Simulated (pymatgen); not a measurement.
# BrF₃: X-ray and neutron lines compared

BrF₃ in the orthorhombic space group Cmc2₁; a = 5.315 Å, b = 7.305 Å and c = 6.624 Å. Both patterns were computed from this one structure by kinematic theory, for X-rays of 0.4959 Å and neutrons of 1.5402 Å (nuclear scattering alone). The axis Q = 4π sin θ/λ doesn’t depend on the wavelength, so lines of the same planes stand at the same place.

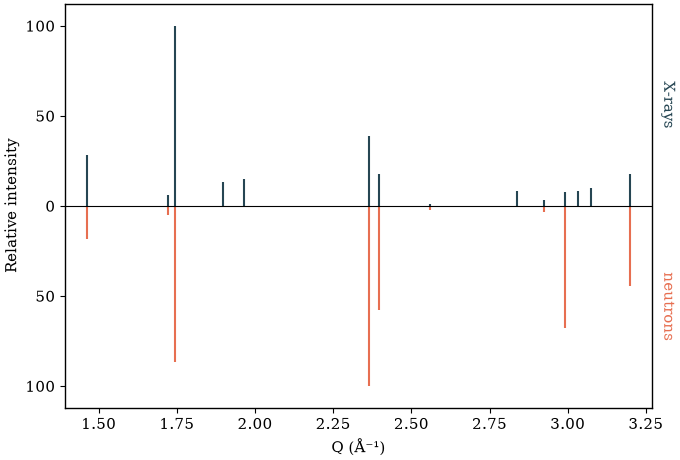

In the range that both cover, (111) (d = 3.605 Å) is the strongest line with X-rays and (200) (d = 2.658 Å) with neutrons. (200) goes from 39 % with X-rays to 100 % with neutrons. X-rays scatter from electrons, so Br with 35 of them outweighs F with 9, and the atoms' scattering falls off towards high Q. Neutrons scatter from nuclei, without such a fall-off, and with scattering lengths that have nothing to do with the number of electrons: 6.8 fm for Br and 5.7 fm for F. The X-ray pattern was computed with the atoms at rest, the neutron pattern with B factors of 0.6 to 0.9 Å². Both patterns are scaled to their strongest line in the range shown; lines under about 1 % are missing.

Measured cost of the runs behind these results (pymatgen, BrF3), all on 1 thread of Arm Neoverse V1, shared host:

| run | wall time |
| --- | --- |
| X-ray powder pattern | 1.4 s |
| neutron powder pattern | 1.4 s |
